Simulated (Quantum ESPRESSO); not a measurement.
PbS (Galena), space group Fm-3m: vibrational modes at Γ.

Computed with Quantum ESPRESSO 7.5: DFT LDA, scalar-relativistic, plane waves, PseudoDojo norm-conserving pseudopotentials. Settings: cutoff 62 Ry, 12×12×12 k-mesh, Gaussian occupations, smearing width 0.002 Ry, acoustic sum rule “simple”.

The database entry behind the starting cell differs from later determinations by our own check (about 0.1 % short), so it need not match the best structure at ambient conditions.

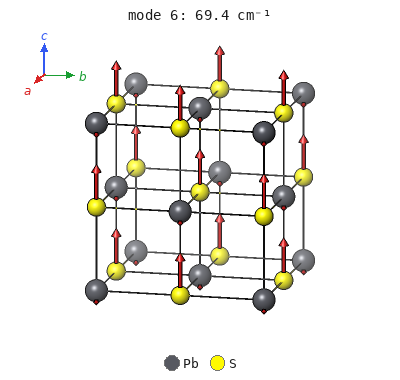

Displacement patterns of mode 6 at Γ; arrows are exaggerated. Some periodic images of atoms are drawn too.

Question: What are the main numbers here, and why do they look so?

2 atoms give 6 modes, of which three are translations at zero and 3 are optical. In the optical mode the centre of mass rests, so S takes the share M(Pb)/(M(S) + M(Pb)) = 87 % of the kinetic energy. The highest mode in this list at Γ, 69.4 cm⁻¹, is mostly motion of S (87 % of the kinetic energy).

Unit eigenvectors of the mass-weighted matrix after the sum rule; no LO-TO term. Modes at Γ, with each element's share of the kinetic energy:

```
mode  frequency (cm⁻¹)  symmetry  Pb %  S %
   1               0.0  acoustic    87   13
   2               0.0  acoustic    87   13
   3               0.0  acoustic    87   13
   4              69.4       T1u    13   87
   5              69.4       T1u    13   87
   6              69.4       T1u    13   87
```

Wall times in the study that this comes from, which may hold more runs than are used here (LDA, PbS, 2 atoms, k-mesh 12×12×12, cutoff 62 Ry), on shared hosts:

| program | run | hardware | wall time |
| --- | --- | --- | --- |
| Quantum ESPRESSO's pw.x | SCF | 4 MPI ranks of Arm Neoverse V2 | 11 s |
| Quantum ESPRESSO's ph.x | phonons by linear response | 4 MPI ranks of Arm Neoverse V2 | 2.4 min |
| Quantum ESPRESSO's dynmat.x | zone-centre modes, IR and Raman | 1 thread of Arm Neoverse V2 | 0.44 s |

Each time is that of one step. Some steps read the files of earlier runs, which need not all be listed here.

[Host names and launcher messages were left out of these logs when they were recorded.]

[Logs are printed without paths, hosts, clocks, repeated set-up lines and the standing remarks that a program may print on its own settings, such as how far it seeks lower states.]

[Hosts, paths, dates, database ids (printed as entryN), source tags and the programs' standing remarks are cut or masked in the printed files.]
